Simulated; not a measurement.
# Phonon dispersion of LuP

LuP (space group Fm3̄m, No. 225); a = 5.447 Å. The plot shows phonons computed with PBEsol by density-functional perturbation theory on 4 × 4 × 4 wavevectors, at the computed lattice constants. Acoustic and optical branches have colours of their own.

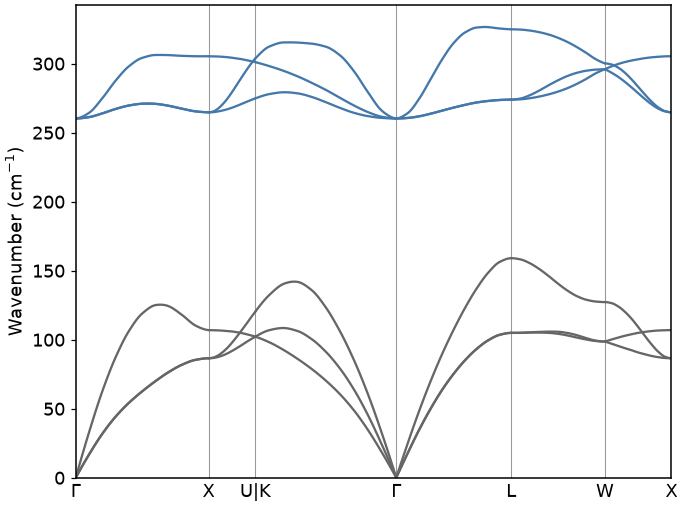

The primitive cell holds two atoms, which makes six branches: three acoustic ones and three optical ones. Between 159 and 260 cm⁻¹ there are no modes; this gap parts the acoustic from the optical branches on these lines. The slopes of the acoustic branches next to Γ give speeds of sound towards X of 2.7 km/s for the two transverse waves and 5.4 km/s for the longitudinal one.

| point | frequencies (cm⁻¹) |
| --- | --- |
| Γ | 0.0 (3×), 260 (3×) |
| X | 86.5 (2×), 107, 265 (2×), 305 |
| U, K | 102 (2×), 120, 275, 301, 304 |
| L | 105 (2×), 159, 274 (2×), 325 |
| W | 98.6 (2×), 127, 296 (2×), 300 |

The run says nothing on whether this crystal structure is the stable one.

Run time: 15 min on 4 threads of Arm Neoverse V1, shared host (DFPT phonons, PBEsol, LuP, 2 atoms, k-mesh 16×16×16, cutoff 420 eV, q-mesh 4×4×4).
